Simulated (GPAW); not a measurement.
# X-ray absorption near the Se K edge of TiSe beside the emission into the same level

TiSe (space group P6₃/mmc, No. 194), a = 3.559 Å and c = 6.220 Å. The nearest neighbours of the Se atom in question are six Ti at 2.58 Å. GPAW gave the spectrum, with LDA and dipole transitions into the empty bands. The core level stays filled, so the final states are those of the ground state. The lines are broadened by a Gaussian of 2.33 eV full width that widens to 3.5 eV at 25 eV.

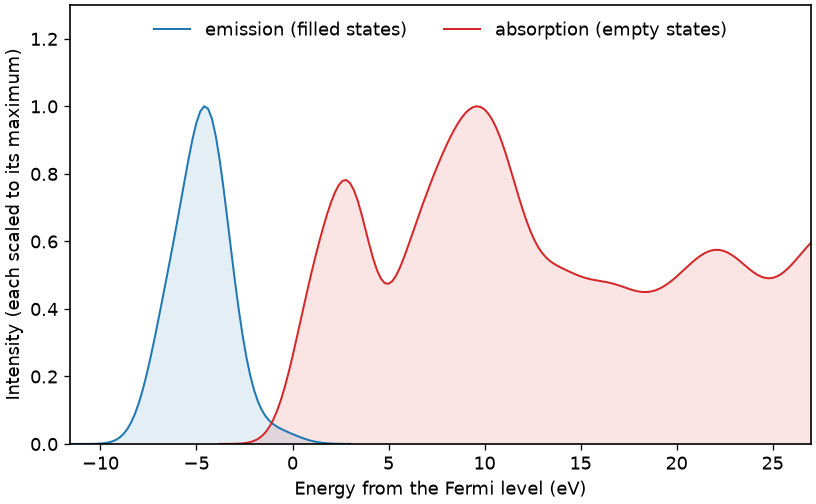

The emission is strongest 4.6 eV below the Fermi level, the absorption 9.6 eV above it. There is no gap on the mesh used, so the filled and empty parts meet. Both parts show the p character at the Se atom: emission that of the filled bands, absorption that of the empty ones. Such bands belong to the neighbours as well. The missing core hole would change the absorption, in the first few eV most of all.

Values given without a source come from calculations.

What the underlying runs cost (GPAW, LDA, TiSe, 4 atoms, cutoff 430 eV), all on 4 MPI ranks of Arm Neoverse V2, shared host:

| run | k-mesh | spectrum's k-mesh | empty bands | wall time |
| --- | --- | --- | --- | --- |
| SCF | 8×8×4 | – | – | 13 s |
| core-level spectrum | 11×11×6 | 6×6×3 | 54 | 35 s |
